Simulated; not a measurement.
# SiH₃ (doublet): one geometry, many settings at distance H1–H2 along a hydrogen transfer = 0.693 Å

What do other methods and options give for SiH₃ (doublet) at this geometry, and how long do they take?

Method: the settings change from run to run; program: unnamed code, Gaussian basis.

10 further runs of the same task are left out: 1 for a mislabelled method, 7 that didn't finish, 2 set aside as unsound or not needed.

### 1 The system

The geometry derives from fragments relaxed apart (PBE0/def2-TZVP) and kept rigid, so it is no stationary point. A hydrogen atom is moved between rigid fragments.

4 atoms, charge 0, spin multiplicity 2.

Atoms are counted from 1 here; the program's logs count them from 0.

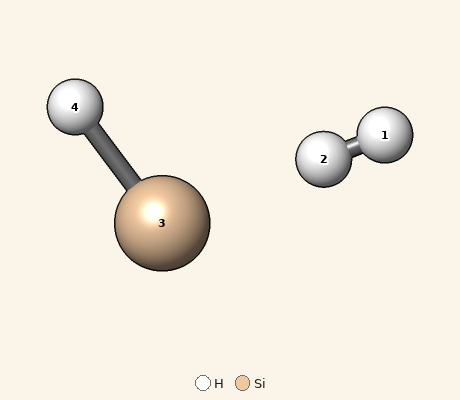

The structure; hydrogen white, silicon light orange; atoms are numbered from 1 in the order of the file.

### 2 NEVPT4(SD)(3,3)/STO-3G

The input, in.yaml:

```yaml
crystal:
  periodic: [false, false, false]
  atoms:
    - {symbol: H, position_ang: [-2.395743, 0.047936, 0.000000]}
    - {symbol: H, position_ang: [-1.702743, 0.047936, 0.000000]}
    - {symbol: Si, position_ang: [0.128257, 0.047936, 0.000000]}
    - {symbol: H, position_ang: [0.524692, -1.431577, 0.000000]}
basis:
  gaussian: {orbitals: STO-3G, fitting: {mean_field: def2-universal-jkfit}}
magnetization: {spin_polarized: false, initial_magnetization: 1}
correlation: {method: fic_nevpt4_sd, electrons: outside_noble_gas, active_space: {window: {electrons: 3, orbitals: 3}}}
accuracy: high
scf: {lower_state_search: off}
```

Run with:

```sh
dft run in.yaml --threads 1 --pin off --events-out ev --progress --plain --max-ram 2393MiB
```

The log of the run:

```text
Functional definition: HF
  name "HF"
  cite "Fock, Z. Phys. 61, 126 (1930) doi:10.1007/BF01340294"
  parent pbe
  exchange = exact_x
  correlation = 0
these checks for a lower state are left out or cut short: stability, starts, cluster_reference, orbital_swaps, neighbouring_geometries, increment
182 factors; integrals over basis functions are off by at most 7.5e-3 eV
mean field evaluation 1: about -7813.6639 eV, gradient 5.4e0 eV
mean field evaluation 2: about -7813.8266 eV, gradient 1.0e0 eV
mean field evaluation 4: about -7813.8330 eV, gradient 8.9e-5 eV
mean field -7813.83303758 eV, -287.1530677250 hartree, gradient 5.2e-9 eV, S^2 0.750000; 0 other end points of the search recorded, 0 dependent functions left out
reference -7813.83303758 eV, -287.1530677250 hartree; 9, 8 occupied and 3, 4 virtual orbitals, 182 factors
state -7814.16873072 eV, -287.1654042201 hartree
state -7814.16873072 eV, -287.1654042201 hartree; corrected -7815.24514665 eV, -287.2049617759 hartree
Total energy: -7815.24514665 eV, -287.2049617759 hartree
Checks for a lower state left out: stability, starts, cluster_reference, orbital_swaps, neighbouring_geometries, increment
```

It took 0.21 s on 1 thread of Arm Neoverse V1, shared host.

From the report: 5 determinants; active occupations 1.96, 1.00, 0.04.

### 3 CISDT/cc-pVDZ

The input, in.yaml:

```yaml
crystal:
  periodic: [false, false, false]
  atoms:
    - {symbol: H, position_ang: [-2.395743, 0.047936, 0.000000]}
    - {symbol: H, position_ang: [-1.702743, 0.047936, 0.000000]}
    - {symbol: Si, position_ang: [0.128257, 0.047936, 0.000000]}
    - {symbol: H, position_ang: [0.524692, -1.431577, 0.000000]}
basis:
  gaussian: {orbitals: cc-pVDZ}
magnetization: {spin_polarized: false, initial_magnetization: 1}
correlation: {active_space: {ras: {orbitals: [3, 1, 24], electrons: 7, max_holes: 3, max_particles: 3}, fixed_orbitals: true}}
output: {forces: true}
```

Same command.

The log of the run (excerpt; [...] marks lines left out):

```text
Functional definition: HF
  name "HF"
  cite "Fock, Z. Phys. 61, 126 (1930) doi:10.1007/BF01340294"
  parent pbe
[...]
313 factors; integrals over basis functions are off by at most 1.2e-3 eV
[...]
mean field -7905.72100514 eV, -290.5298882488 hartree, gradient 1.5e-6 eV, S^2 0.750000; 6 other end points of the search recorded, 0 dependent functions left out
reference -7905.72100514 eV, -290.5298882488 hartree; 9, 8 occupied and 24, 25 virtual orbitals, 313 factors
state -7909.24838855 eV, -290.6595171983 hartree
[...]
Total energy: -7909.24838855 eV, -290.6595171983 hartree
Atom 0 at    -2.395743     0.047936     0.000000 Å, force    -3.404289    -0.295090    -0.000000 eV/Å
Atom 1 at    -1.702743     0.047936     0.000000 Å, force     2.219795     0.074997     0.000000 eV/Å
Atom 2 at     0.128257     0.047936     0.000000 Å, force     1.533626     0.449492    -0.000000 eV/Å
Atom 3 at     0.524692    -1.431577     0.000000 Å, force    -0.349131    -0.229399     0.000000 eV/Å
Dipole moment:    -0.219123    -0.035106    -0.000000 e Å
```

Run time: 4 s. Hardware: 1 thread of Arm Neoverse V1, shared host.

From the report: 164,077 determinants.

### 4 CASCI(9,5)/6-31G*

The input, in.yaml:

```yaml
crystal:
  periodic: [false, false, false]
  atoms:
    - {symbol: H, position_ang: [-2.395743, 0.047936, 0.000000]}
    - {symbol: H, position_ang: [-1.702743, 0.047936, 0.000000]}
    - {symbol: Si, position_ang: [0.128257, 0.047936, 0.000000]}
    - {symbol: H, position_ang: [0.524692, -1.431577, 0.000000]}
basis:
  gaussian: {orbitals: "6-31G*", fitting: {mean_field: def2-universal-jkfit}}
magnetization: {spin_polarized: false, initial_magnetization: 1}
correlation: {active_space: {window: {electrons: 9, orbitals: 5}, fixed_orbitals: true}}
```

Launched as before.

The log of the run:

```text
Functional definition: HF
  name "HF"
  cite "Fock, Z. Phys. 61, 126 (1930) doi:10.1007/BF01340294"
  parent pbe
  exchange = exact_x
  correlation = 0
182 factors; integrals over basis functions are off by at most 9.3e-2 eV
mean field evaluation 1: about -7904.7361 eV, gradient 8.8e0 eV
mean field evaluation 2: about -7905.1795 eV, gradient 2.0e0 eV
mean field evaluation 4: about -7905.2088 eV, gradient 9.0e-2 eV
mean field evaluation 8: about -7904.4146 eV, gradient 1.8e-1 eV
mean field evaluation 16: about -7904.7904 eV, gradient 1.9e0 eV
mean field -7905.20895408 eV, -290.5110707193 hartree, gradient 5.7e-7 eV, S^2 0.750000; 6 other end points of the search recorded, 0 dependent functions left out
reference -7905.20895408 eV, -290.5110707193 hartree; 9, 8 occupied and 16, 17 virtual orbitals, 182 factors
state -7905.20895408 eV, -290.5110707193 hartree
Total energy: -7905.20895408 eV, -290.5110707193 hartree
```

Run time: 0.15 s. Hardware: 1 thread of Arm Neoverse V1, shared host.

From the report: 1 determinant; active occupations 2.00, 2.00, 2.00, 2.00, 1.00. With so small a space the active step adds no correlation: the energy is the mean field's.

### 5 CCSDTQ/STO-3G

The input, in.yaml:

```yaml
crystal:
  periodic: [false, false, false]
  atoms:
    - {symbol: H, position_ang: [-2.395743, 0.047936, 0.000000]}
    - {symbol: H, position_ang: [-1.702743, 0.047936, 0.000000]}
    - {symbol: Si, position_ang: [0.128257, 0.047936, 0.000000]}
    - {symbol: H, position_ang: [0.524692, -1.431577, 0.000000]}
basis:
  gaussian: {orbitals: STO-3G, fitting: {mean_field: def2-universal-jkfit}}
magnetization: {spin_polarized: true, initial_magnetization: 1}
hamiltonian: {xc: {name: PBE0}}
correlation: {method: ccsdtq, electrons: outside_noble_gas}
```

Launched as before.

The log of the run (excerpt; [...] marks lines left out):

```text
Functional definition: PBE0
  name "PBE0"
  cite "Adamo & Barone, J. Chem. Phys. 110, 6158 (1999) doi:10.1063/1.478522"
  cite "Perdew, Burke & Ernzerhof, Phys. Rev. Lett. 77, 3865 (1996) doi:10.1103/PhysRevLett.77.3865"
  parent pbe
[...]
182 factors; integrals over basis functions are off by at most 7.5e-3 eV
[...]
mean field -7825.98516993 eV, -287.5996503517 hartree, gradient 1.3e-6 eV, S^2 0.751640; 4 other end points of the search recorded, 0 dependent functions left out
5 core orbitals not correlated: weight in the atoms' cores, before any rotation towards them, 0.999 or more for the frozen orbitals, at most 0.000 for the correlated occupied ones
reference -7813.73316161 eV, -287.1493973507 hartree; 4, 3 occupied and 3, 4 virtual orbitals, 182 factors
second order -0.95371043 eV of doubles, -0.06599848 eV of singles
cycle   1  -1.33621770 eV  change   -3.2e-1 eV  update   5.1e-2
[...]
cycle  15  -1.53752635 eV  change   -7.6e-7 eV  update   4.7e-7
Total energy: -7815.27068796 eV, -287.2059004018 hartree
```

It took 3 s on 1 thread of Arm Neoverse V1, shared host.

From the report: ⟨S²⟩ of the determinant 0.752 (pure doublet: 0.75); correlation -1.5375 eV; T1 0.014; largest double amplitude 0.10. The orbitals are Kohn-Sham ones, so correlation energy and T1 don't compare with those on Hartree-Fock orbitals.

### 6 All runs side by side

```tsv
level	correlated	functions	energy (eV)	time
NEVPT4(SD)(3,3)/STO-3G	outside noble gas	12	-7815.2451	0.21 s
CISDT/cc-pVDZ	outside noble gas	33	-7909.2484	4 s
CASCI(9,5)/6-31G*		25	-7905.2090	0.15 s
CCSDTQ/STO-3G (on PBE0 orbitals)	outside noble gas	12	-7815.2707	3 s
```

### 7 Outcome

| quantity | value |
| --- | --- |
| runs | 4 |
| quickest | CASCI(9,5)/6-31G*, 0.15 s |
| slowest | CISDT/cc-pVDZ, 4 s |

In words: Total energies in different bases, with other cores or another treatment of relativity can't be set against each other. CISDT/cc-pVDZ took 27 times as long as CASCI(9,5)/6-31G*; the jobs differ in more than the method.
